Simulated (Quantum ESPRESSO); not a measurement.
# Bands by layer and vacuum level of the (110) face of hcp Be (28-atom slab), part 3 of 8

Wanted: the bands by layer, the work function or ionisation potential, and valence spectra of the (110) face of hcp Be (28-atom slab).

Quantum ESPRESSO 7.5; DFT, PBEsol, plane waves, ultrasoft GBRV pseudopotentials, scalar-relativistic.

So far, work function, upper face (eV): step 4 (planar potential and vacuum level) 4.03.

### 5. Projected DOS and spectra

projwfc.x splits the states by atom and shell, which the spectra need, since each shell has its own cross section.

The input, projwfc.in:

```
&projwfc
  prefix = 'pes'
  outdir = './tmp'
  filpdos = 'pes'
  ngauss = 0
  degauss = 0.01102
  DeltaE = 0.05
  Emin = -27.08
  Emax = 14.92
/
```

Started as:

```sh
$ OMP_NUM_THREADS=1 mpirun -n 4 projwfc.x -in projwfc.in > projwfc.out
```

What it wrote:

```text
[banner, memory and clock lines left out]
Program PROJWFC v.7.5 starts

          URL

     ./tmp/pes.save/

     IMPORTANT: XC functional enforced from input :
     Exchange-correlation= PBESOL
                           (   1   4  10   8   0   0   0)
     Any further DFT definition will be discarded
     Please, verify this is what you really want

     negative rho (up, down):  1.540E-04 0.000E+00

     Gaussian broadening (read from input): ngauss,degauss=   0    0.011020

     Calling projwave ....
     one sub-group per band group will be used

     linear algebra parallelized on   4 procs

  Problem Sizes
  natomwfc =          140
  nx       =           70
  nbnd     =           76
  nkstot   =           36
  npwx     =         3021
  nkb      =          392

     Atomic states used for projection
     (read from pseudopotential files):

     state #   1: atom   1 (Be ), wfc  1 (l=0 m= 1)
     state #   2: atom   1 (Be ), wfc  2 (l=0 m= 1)
     state #   3: atom   1 (Be ), wfc  3 (l=1 m= 1)
     state #   4: atom   1 (Be ), wfc  3 (l=1 m= 2)
     state #   5: atom   1 (Be ), wfc  3 (l=1 m= 3)
     state #   6: atom   2 (Be ), wfc  1 (l=0 m= 1)
     state #   7: atom   2 (Be ), wfc  2 (l=0 m= 1)
     state #   8: atom   2 (Be ), wfc  3 (l=1 m= 1)
     state #   9: atom   2 (Be ), wfc  3 (l=1 m= 2)
     state #  10: atom   2 (Be ), wfc  3 (l=1 m= 3)
     state #  11: atom   3 (Be ), wfc  1 (l=0 m= 1)
     state #  12: atom   3 (Be ), wfc  2 (l=0 m= 1)
     state #  13: atom   3 (Be ), wfc  3 (l=1 m= 1)
     state #  14: atom   3 (Be ), wfc  3 (l=1 m= 2)
     state #  15: atom   3 (Be ), wfc  3 (l=1 m= 3)
     state #  16: atom   4 (Be ), wfc  1 (l=0 m= 1)
[...]
state # 133: atom  27 (Be ), wfc  3 (l=1 m= 1)
     state # 134: atom  27 (Be ), wfc  3 (l=1 m= 2)
     state # 135: atom  27 (Be ), wfc  3 (l=1 m= 3)
     state # 136: atom  28 (Be ), wfc  1 (l=0 m= 1)
     state # 137: atom  28 (Be ), wfc  2 (l=0 m= 1)
     state # 138: atom  28 (Be ), wfc  3 (l=1 m= 1)
     state # 139: atom  28 (Be ), wfc  3 (l=1 m= 2)
     state # 140: atom  28 (Be ), wfc  3 (l=1 m= 3)

 k =   0.0000000000  0.0000000000  0.0000000000
==== e(   1) =   -96.43863 eV ====
     psi = 0.241*[#   1]+0.241*[#   6]+0.241*[# 131]+0.241*[# 136]+0.003*[#  13]
          +0.003*[#  18]+0.003*[# 123]+0.003*[# 128]+0.002*[#  12]+0.002*[#  17]
          +0.002*[#  23]+0.002*[#  28]+0.002*[# 113]+0.002*[# 118]+0.002*[# 122]
          +0.002*[# 127]
    |psi|^2 = 1.000
==== e(   2) =   -96.43859 eV ====
     psi = 0.241*[#   1]+0.241*[#   6]+0.241*[# 131]+0.241*[# 136]+0.003*[#  13]
          +0.003*[#  18]+0.003*[# 123]+0.003*[# 128]+0.002*[#  12]+0.002*[#  17]
          +0.002*[# 122]+0.002*[# 127]+0.002*[#  23]+0.002*[#  28]+0.002*[# 113]
          +0.002*[# 118]
    |psi|^2 = 1.000
==== e(   3) =   -96.42844 eV ====
     psi = 0.246*[#   1]+0.246*[#   6]+0.246*[# 131]+0.246*[# 136]+0.002*[#   2]
          +0.002*[#   7]+0.002*[# 132]+0.002*[# 137]
    |psi|^2 = 1.000
==== e(   4) =   -96.42842 eV ====
     psi = 0.246*[#   1]+0.246*[#   6]+0.246*[# 131]+0.246*[# 136]+0.002*[#   2]
          +0.002*[#   7]+0.002*[# 132]+0.002*[# 137]
    |psi|^2 = 1.000
==== e(   5) =   -96.11230 eV ====
     psi = 0.147*[#  61]+0.147*[#  66]+0.147*[#  71]+0.147*[#  76]+0.073*[#  51]
          +0.073*[#  56]+0.073*[#  81]+0.073*[#  86]+0.012*[#  41]+0.012*[#  46]
          +0.012*[#  91]+0.012*[#  96]+0.004*[#  43]+0.004*[#  48]+0.004*[#  93]
          +0.004*[#  98]+0.003*[#  53]+0.003*[#  58]+0.003*[#  83]+0.003*[#  88]
          +0.002*[#  33]+0.002*[#  38]+0.002*[#  62]+0.002*[#  67]+0.002*[#  72]
          +0.002*[#  77]+0.002*[# 103]+0.002*[# 108]+0.002*[#  52]+0.002*[#  57]
          +0.002*[#  82]+0.002*[#  87]+0.001*[#  42]+0.001*[#  47]+0.001*[#  92]
          +0.001*[#  97]+0.001*[#  31]+0.001*[#  36]+0.001*[# 101]+0.001*[# 106]

    |psi|^2 = 1.000
==== e(   6) =   -96.10341 eV ====
     psi = 0.139*[#  51]+0.139*[#  56]+0.139*[#  81]+0.139*[#  86]+0.042*[#  41]
          +0.042*[#  46]+0.042*[#  91]+0.042*[#  96]+0.037*[#  61]+0.037*[#  66]
          +0.037*[#  71]+0.037*[#  76]+0.011*[#  63]+0.011*[#  68]+0.011*[#  73]
          +0.011*[#  78]+0.009*[#  21]+0.009*[#  26]+0.009*[# 111]+0.009*[# 116]
          +0.006*[#  31]+0.006*[#  36]+0.006*[# 101]+0.006*[# 106]+0.001*[#  33]
          +0.001*[#  38]+0.001*[# 103]+0.001*[# 108]+0.001*[#  53]+0.001*[#  58]
          +0.001*[#  83]+0.001*[#  88]
    |psi|^2 = 1.000
==== e(   7) =   -96.09673 eV ====
     psi = 0.130*[#  21]+0.130*[#  26]+0.130*[# 111]+0.130*[# 116]+0.039*[#  41]
[...]
+0.001*[# 102]+0.001*[# 107]+0.001*[# 122]+0.001*[# 127]
    |psi|^2 = 1.000
==== e(   8) =   -96.09520 eV ====
     psi = 0.196*[#  21]+0.196*[#  26]+0.196*[# 111]+0.196*[# 116]+0.013*[#  31]
[...]
+0.002*[# 123]+0.002*[# 128]
    |psi|^2 = 1.000
==== e(   9) =   -96.09265 eV ====
     psi = 0.084*[#  21]+0.084*[#  26]+0.084*[# 111]+0.084*[# 116]+0.080*[#  51]
[...]
+0.001*[#  93]+0.001*[#  98]
    |psi|^2 = 1.000
==== e(  10) =   -96.09203 eV ====
     psi = 0.177*[#  61]+0.177*[#  66]+0.177*[#  71]+0.177*[#  76]+0.064*[#  51]
[...]
|psi|^2 = 1.000
==== e(  11) =   -96.08778 eV ====
     psi = 0.241*[#  61]+0.241*[#  66]+0.241*[#  71]+0.241*[#  76]+0.004*[#  41]
[...]
+0.002*[#  86]
    |psi|^2 = 1.000
==== e(  12) =   -96.08747 eV ====
     psi = 0.179*[#  61]+0.179*[#  66]+0.179*[#  71]+0.179*[#  76]+0.035*[#  41]
[...]
|psi|^2 = 1.000
==== e(  13) =   -96.08715 eV ====
     psi = 0.235*[#  51]+0.235*[#  56]+0.235*[#  81]+0.235*[#  86]+0.005*[#  41]
[...]
|psi|^2 = 1.000
==== e(  14) =   -96.08547 eV ====
     psi = 0.167*[#  51]+0.167*[#  56]+0.167*[#  81]+0.167*[#  86]+0.065*[#  61]
[...]
+0.001*[#  72]+0.001*[#  77]+0.001*[#  91]+0.001*[#  96]
    |psi|^2 = 1.000
==== e(  15) =   -96.08464 eV ====
     psi = 0.226*[#  21]+0.226*[#  26]+0.226*[# 111]+0.226*[# 116]+0.012*[#  51]
[...]
|psi|^2 = 1.000
==== e(  16) =   -96.08456 eV ====
     psi = 0.233*[#  21]+0.233*[#  26]+0.233*[# 111]+0.233*[# 116]+0.006*[#  51]
[...]
|psi|^2 = 1.000
[...]
+0.001*[#  58]+0.001*[#  83]+0.001*[#  88]
[...]
+0.001*[#  38]+0.001*[# 103]+0.001*[# 108]
[...]
+0.001*[#  97]+0.001*[# 102]+0.001*[# 107]
[...]
+0.001*[#  37]+0.001*[# 102]+0.001*[# 107]
[...]
+0.002*[#  37]+0.002*[# 102]+0.002*[# 107]
[...]
+0.002*[#  37]+0.002*[# 102]+0.002*[# 107]
[...]
+0.001*[# 103]+0.001*[# 108]+0.001*[# 112]+0.001*[# 117]
[...]
+0.001*[# 103]+0.001*[# 108]+0.001*[# 112]+0.001*[# 117]
[...]
+0.002*[#  17]+0.002*[# 122]+0.002*[# 127]
[...]
+0.002*[#  17]+0.002*[# 122]+0.002*[# 127]
[...]
+0.002*[#  31]+0.002*[#  36]+0.002*[# 101]+0.002*[# 106]
[...]
+0.001*[# 121]+0.001*[# 126]
[...]
+0.001*[#  81]+0.001*[#  86]
[...]
+0.001*[#   6]+0.001*[# 131]+0.001*[# 136]
[...]
+0.002*[# 131]+0.002*[# 136]
[...]
+0.001*[# 136]
[...]
+0.002*[#  27]+0.002*[# 112]+0.002*[# 117]
[...]
+0.001*[#  17]+0.001*[# 122]+0.001*[# 127]
[...]
+0.003*[#   9]+0.003*[# 134]+0.003*[# 139]
[...]
+0.003*[#  69]+0.003*[#  74]+0.003*[#  79]
[...]
+0.001*[#  87]
[...]
+0.001*[# 120]+0.001*[# 125]+0.001*[# 130]
[...]
+0.021*[#  54]+0.021*[#  59]+0.021*[#  84]+0.021*[#  89]
[...]
+0.001*[#  53]+0.001*[#  58]
[...]
+0.001*[#  93]+0.001*[#  98]
[...]
+0.001*[# 118]
[...]
+0.002*[#  83]+0.002*[#  88]
[...]
+0.002*[#  62]+0.002*[#  67]+0.002*[#  72]+0.002*[#  77]
[...]
+0.001*[#  53]+0.001*[#  58]+0.001*[#  83]+0.001*[#  88]
[...]
+0.021*[#  24]+0.021*[#  29]+0.021*[# 114]+0.021*[# 119]
[...]
+0.001*[#  12]+0.001*[#  17]+0.001*[# 122]+0.001*[# 127]
[...]
+0.001*[#   2]
[...]
+0.001*[# 108]
[...]
+0.004*[# 108]
[...]
+0.001*[# 120]
[...]
+0.001*[# 122]+0.001*[# 127]
[...]
+0.001*[#  82]+0.001*[#  87]+0.001*[# 122]+0.001*[# 127]
[...]
+0.001*[#   5]+0.001*[#  10]+0.001*[# 135]+0.001*[# 140]
[...]
+0.002*[#  83]+0.002*[#  88]+0.002*[# 122]+0.002*[# 127]
[...]
k =   0.0000000000  0.0905500189  0.0000000000
[...]
+0.002*[# 127]
[...]
+0.002*[# 127]
[...]
+0.001*[#  78]
[...]
+0.002*[# 123]+0.002*[# 128]
[...]
+0.002*[#  80]
[...]
+0.001*[#  93]+0.001*[#  98]
[...]
+0.001*[#  31]+0.001*[#  36]+0.001*[# 101]+0.001*[# 106]
[...]
+0.001*[# 103]+0.001*[# 108]
[...]
+0.001*[#  62]+0.001*[#  67]+0.001*[#  72]+0.001*[#  77]
[...]
+0.001*[#  31]+0.001*[#  36]+0.001*[# 101]+0.001*[# 106]
[...]
+0.002*[#  71]+0.002*[#  76]+0.002*[# 101]+0.002*[# 106]
[...]
+0.002*[#  31]+0.002*[#  36]+0.002*[# 101]+0.002*[# 106]
[...]
+0.002*[#  71]+0.002*[#  76]+0.002*[# 101]+0.002*[# 106]
[...]
+0.002*[#  91]+0.002*[#  96]
[...]
+0.002*[#  91]+0.002*[#  96]
[...]
+0.002*[# 101]+0.002*[# 106]+0.002*[# 115]+0.002*[# 120]
[...]
+0.001*[# 121]+0.001*[# 126]
[...]
+0.001*[# 125]+0.001*[# 130]+0.001*[# 131]+0.001*[# 136]
[...]
+0.001*[# 137]
[...]
+0.001*[# 100]
[...]
+0.021*[#  54]+0.021*[#  59]+0.021*[#  84]+0.021*[#  89]
[...]
+0
[... cut ...]
]+0.026*[#  53]+0.026*[#  58]
[...]
+0.001*[# 113]+0.001*[# 118]
[...]
+0.001*[# 113]+0.001*[# 118]
[...]
+0.001*[#  98]
[...]
+0.001*[#  98]
[...]
+0.002*[# 103]+0.002*[# 108]
[...]
+0.002*[# 103]+0.002*[# 108]
[...]
k =  -0.5000000000 -0.4527500943  0.0000000000
[...]
+0.002*[# 139]
[...]
+0.002*[# 139]
[...]
+0.002*[# 139]
[...]
+0.002*[# 139]
[...]
+0.001*[#  60]+0.001*[#  85]+0.001*[#  90]
[...]
+0.001*[#  60]+0.001*[#  85]+0.001*[#  90]
[...]
+0.001*[#  60]+0.001*[#  85]+0.001*[#  90]
[...]
+0.001*[#  44]+0.001*[#  49]
[...]
+0.001*[#  44]+0.001*[#  49]
[...]
+0.001*[#  44]+0.001*[#  49]
[...]
+0.001*[#  44]+0.001*[#  49]
[...]
psi = 0.231*[#  41]+0.231*[#  46]+0.231*[#  91]+0.231*[#  96]+0.009*[#  21]
[...]
|psi|^2 = 1.000
==== e(  19) =   -96.07971 eV ====
     psi = 0.231*[#  41]+0.231*[#  46]+0.231*[#  91]+0.231*[#  96]+0.009*[#  21]
[...]
|psi|^2 = 1.000
==== e(  20) =   -96.07971 eV ====
     psi = 0.231*[#  41]+0.231*[#  46]+0.231*[#  91]+0.231*[#  96]+0.009*[#  21]
[...]
|psi|^2 = 1.000
==== e(  21) =   -96.05975 eV ====
     psi = 0.241*[#  31]+0.241*[#  36]+0.241*[# 101]+0.241*[# 106]+0.001*[#  24]
[...]
+0.001*[# 100]+0.001*[# 115]+0.001*[# 120]
    |psi|^2 = 1.000
==== e(  22) =   -96.05975 eV ====
     psi = 0.241*[#  31]+0.241*[#  36]+0.241*[# 101]+0.241*[# 106]+0.001*[#  24]
[...]
+0.001*[# 100]+0.001*[# 115]+0.001*[# 120]
    |psi|^2 = 1.000
==== e(  23) =   -96.05975 eV ====
     psi = 0.241*[#  31]+0.241*[#  36]+0.241*[# 101]+0.241*[# 106]+0.001*[#  24]
[...]
+0.001*[# 100]+0.001*[# 115]+0.001*[# 120]
    |psi|^2 = 1.000
==== e(  24) =   -96.05975 eV ====
     psi = 0.241*[#  31]+0.241*[#  36]+0.241*[# 101]+0.241*[# 106]+0.001*[#  24]
          +0.001*[#  29]+0.001*[#  32]+0.001*[#  37]+0.001*[# 114]+0.001*[#  34]
          +0.001*[#  39]+0.001*[# 102]+0.001*[# 107]+0.001*[# 119]+0.001*[#  25]
          +0.001*[#  30]+0.001*[#  44]+0.001*[#  49]+0.001*[#  94]+0.001*[#  99]
          +0.001*[# 104]+0.001*[# 109]+0.001*[#  45]+0.001*[#  50]+0.001*[#  95]
          +0.001*[# 100]+0.001*[# 115]+0.001*[# 120]
    |psi|^2 = 1.000
==== e(  25) =   -95.63970 eV ====
     psi = 0.242*[#  11]+0.242*[#  16]+0.242*[# 121]+0.242*[# 126]+0.002*[#   4]
          +0.001*[#   5]+0.002*[#   9]+0.001*[#  10]+0.001*[#  12]+0.001*[#  14]
          +0.001*[# 124]+0.002*[# 134]+0.001*[# 135]+0.002*[# 139]+0.001*[# 140]
          +0.001*[#  17]+0.001*[#  19]+0.001*[# 122]+0.001*[# 127]+0.001*[# 129]
          +0.001*[#  24]+0.001*[#  29]+0.001*[# 114]+0.001*[# 119]+0.001*[#  25]
          +0.001*[#  30]+0.001*[# 115]+0.001*[# 120]
    |psi|^2 = 1.000
==== e(  26) =   -95.63970 eV ====
```

Wall time 9.6 s (4 MPI ranks of Arm Neoverse V1, shared host); 40 s of CPU time.

This step gave:

```yaml
zero_of_energy: Fermi level
share_of_occupied_states_in_no_projected_shell: 0.0037 of the occupied states in the window
dos_at_the_fermi_level: 2.977 states/eV/cell
```

The DOS has structure finer than the step of the table below, so its rows give means over 1 eV, whole bins alone (the curve runs from -12.9 to 3.67 eV). Peaks (eV: height): total -5.4: 7.4, -4.1: 8.2, -2.9: 9.13, -2.3: 10.7, -1.7: 8.08, 1.5: 8.53, 2.2: 11.4; Be 2p -5.4: 5.92, -4.1: 7.02, -2.9: 8.05, -2.3: 9.48, -1.6: 7.38, 1.5: 6.50, 2.1: 8.07; Be 2s -5.4: 1.46, -2.3: 1.12, 2.2: 3.29.

Table of DOS by E, zero at the Fermi level; means over each step; values in states/eV/cell:

| E (eV) | total | Be 2p | Be 2s |
| --- | --- | --- | --- |
| -12 | 2.5e-5 | 0 | 2.2e-5 |
| -11 | 0.714 | 0.227 | 0.487 |
| -10 | 2.28 | 1.22 | 1.06 |
| -9 | 3.33 | 2.16 | 1.17 |
| -8 | 4.13 | 2.91 | 1.21 |
| -7 | 4.82 | 3.57 | 1.24 |
| -6 | 5.67 | 4.39 | 1.26 |
| -5 | 6.53 | 5.34 | 1.17 |
| -4 | 7.41 | 6.43 | 0.944 |
| -3 | 7.57 | 6.69 | 0.844 |
| -2 | 8.05 | 7.26 | 0.739 |
| -1 | 4.25 | 3.98 | 0.249 |
| 0 | 2.35 | 2.23 | 0.112 |
| 1 | 6.96 | 5.38 | 1.51 |
| 2 | 9.50 | 6.90 | 2.46 |
| 3 | 6.74 | 5.15 | 1.37 |

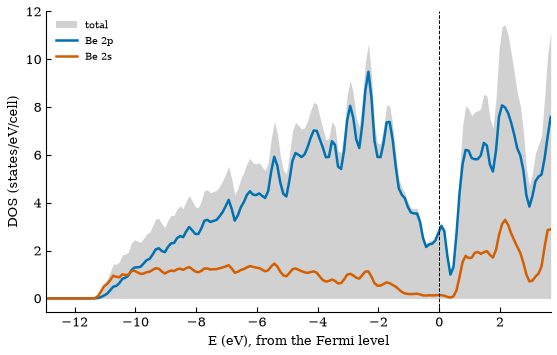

DOS against E.

Sums over each group's atoms; a table of it gives point samples, which can step over narrow peaks. Table of DOS of the group by E, zero at the Fermi level; 7 of 10 lines; values in states/eV:

| E (eV) | other layers: Be 2p | middle: Be 2p | other layers: Be 2s | layer 2: Be 2p | layer 1: Be 2p | layer 3: Be 2p | middle: Be 2s |
| --- | --- | --- | --- | --- | --- | --- | --- |
| -12 | 0 | 0 | 0 | 0 | 0 | 0 | 0 |
| -10 | 0.654 | 0.434 | 0.566 | 0.0600 | 0.0428 | 0.0752 | 0.332 |
| -8 | 1.35 | 0.913 | 0.579 | 0.169 | 0.106 | 0.246 | 0.326 |
| -6 | 2.21 | 1.25 | 0.649 | 0.356 | 0.160 | 0.358 | 0.320 |
| -4 | 3.46 | 2.00 | 0.498 | 0.574 | 0.329 | 0.444 | 0.225 |
| -2 | 3.17 | 1.45 | 0.301 | 0.539 | 0.684 | 0.389 | 0.124 |
| 0 | 1.40 | 0.682 | 0.0660 | 0.165 | 0.323 | 0.141 | 0.0338 |
| 2 | 3.51 | 2.46 | 1.31 | 0.253 | 0.664 | 0.461 | 0.988 |

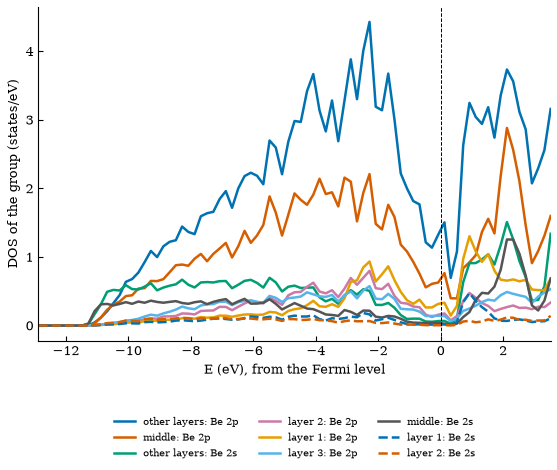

DOS of the group against E.

This run's widths, added to any smearing of the DOS itself: Gaussian 0.3 eV, Lorentzian 0.2 eV. Intensity against binding energy, zero at the Fermi level; values in % of the maximum within 13 eV:

| binding energy (eV) | 21.2 eV | 100 eV | 900 eV | 1486.7 eV | 5414.7 eV |
| --- | --- | --- | --- | --- | --- |
| 0 | 16.1 | 11.7 | 7.02 | 6.82 | 6.60 |
| 2 | 83.3 | 75.7 | 54.0 | 52.9 | 51.8 |
| 4 | 86.1 | 92.0 | 78.1 | 77.2 | 76.3 |
| 6 | 68.9 | 97.2 | 98.7 | 98.7 | 98.6 |
| 8 | 51.4 | 82.3 | 91.6 | 92.0 | 92.4 |
| 10 | 32.1 | 64.3 | 80.8 | 81.6 | 82.5 |
| 12 | - | 2.02 | 2.51 | 2.53 | 2.56 |

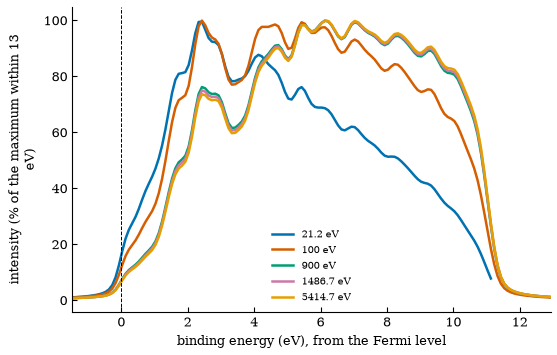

Intensity, plotted against binding energy.

Maxima picked by a test of local sharpness, so broad peaks and shoulders can be missing; peaks within 0.45 eV of a curve's cut are left out. Valence peaks, by row:

| photon energy (eV) | binding energy (eV) | height (% of the maximum within 13 eV) | main shell | its share (%) |
| --- | --- | --- | --- | --- |
| 21.2 | 6.954 | 62.13 | Be 2p | 61.88 |
| 21.2 | 5.404 | 76.29 | Be 2p | 69.21 |
| 21.2 | 4.154 | 87.77 | Be 2p | 77.16 |
| 21.2 | 2.404 | 100 | Be 2p | 81.92 |
| 100 | 9.254 | 75.49 | Be 2s | 89.19 |
| 100 | 8.254 | 84.48 | Be 2s | 86.14 |
| 100 | 7.004 | 93.19 | Be 2s | 83.07 |
| 100 | 6.104 | 97.68 | Be 2s | 81 |
| 100 | 5.454 | 99.53 | Be 2s | 78.37 |
| 100 | 4.654 | 98.59 | Be 2s | 74.68 |
| 100 | 2.404 | 100 | Be 2s | 63.48 |
| 900 | 9.304 | 89.38 | Be 2s | 99.02 |
| 900 | 8.304 | 94.56 | Be 2s | 98.68 |
| 900 | 7.054 | 99.41 | Be 2s | 98.32 |
| 900 | 6.154 | 100 | Be 2s | 98.04 |
| 900 | 5.454 | 98.93 | Be 2s | 97.66 |
| 900 | 4.704 | 91.35 | Be 2s | 97.15 |
| 900 | 2.454 | 76.4 | Be 2s | 95.43 |
| 1487 | 9.304 | 90.04 | Be 2s | 99.42 |
| 1487 | 8.304 | 95 | Be 2s | 99.22 |
| 1487 | 7.054 | 99.62 | Be 2s | 99 |
| 1487 | 6.154 | 100 | Be 2s | 98.83 |
| 1487 | 5.454 | 98.77 | Be 2s | 98.61 |
| 1487 | 4.704 | 90.84 | Be 2s | 98.3 |
| 1487 | 2.454 | 75.17 | Be 2s | 97.26 |
| 5415 | 9.304 | 90.76 | Be 2s | 99.84 |
| 5415 | 8.304 | 95.47 | Be 2s | 99.78 |
| 5415 | 7.054 | 99.85 | Be 2s | 99.72 |
| 5415 | 6.154 | 100 | Be 2s | 99.68 |
| 5415 | 5.454 | 98.59 | Be 2s | 99.61 |
| 5415 | 4.704 | 90.29 | Be 2s | 99.53 |
| 5415 | 2.454 | 73.85 | Be 2s | 99.23 |

The spectra weight each projected shell by its atomic cross section (Dirac–Hartree–Slater) and angular factor, for linear light with the analyser at 30° from the polarisation. Broadening, on top of any smearing of the DOS itself: a Gaussian of 0.3 eV and a Lorentzian of 0.2 eV plus 0 times the binding energy (full widths), Fermi edge at 300 K. Each atom is damped by exp[−depth/(λ cos θ)], θ = 30° from the normal, λ from the universal curve. Curves are cut 10 eV under the photon energy, above any shell that the free atom's threshold puts out of reach, or at the lower edge of the window: 11.2 eV at 21.2 eV, 13 eV at 100 eV, 13 eV at 900 eV, 13 eV at 1486.7 eV and 13 eV at 5414.7 eV. Dipole terms alone, which is rough above 3 keV; no background, satellites or final-state effects.

How the area divides among the shells (%):

| shell | 21.2 eV | 100 eV | 900 eV | 1486.7 eV | 5414.7 eV |
| --- | --- | --- | --- | --- | --- |
| Be 2s | 29.2 | 76.1 | 97.5 | 98.5 | 99.6 |
| Be 2p | 70.8 | 23.9 | 2.5 | 1.5 | 0.4 |

Cross sections used, in Mb an electron:

| shell | 21.2 eV | 100 eV | 900 eV | 1486.7 eV | 5414.7 eV |
| --- | --- | --- | --- | --- | --- |
| Be 2s | 0.70 | 0.054 | 2.0e-4 | 4.6e-5 | 8.1e-7 |
| Be 2p | 0.45 | 0.0054 | 2.4e-6 | 3.4e-7 | 1.7e-9 |

The DOS rests on a finite mesh, so a small value at the Fermi level is uncertain. At the Fermi level the DOS is 2.98 states/eV a cell, and on the broadened curves Be 2p holds 95 % of the total there.

[end of part 3 of 8]

[Logs are printed without paths, hosts, clocks, repeated set-up lines and the standing remarks that a program may print on its own settings, such as how far it seeks lower states.]

[Hosts, paths, dates, database ids (printed as entryN), source tags and the programs' standing remarks are cut or masked in the printed files.]

[Maps of the electrostatic potential energy from the unnamed code leave out the sawtooth potential of an applied field or a dipole correction, so their vacuum need not be flat; work functions include it.]
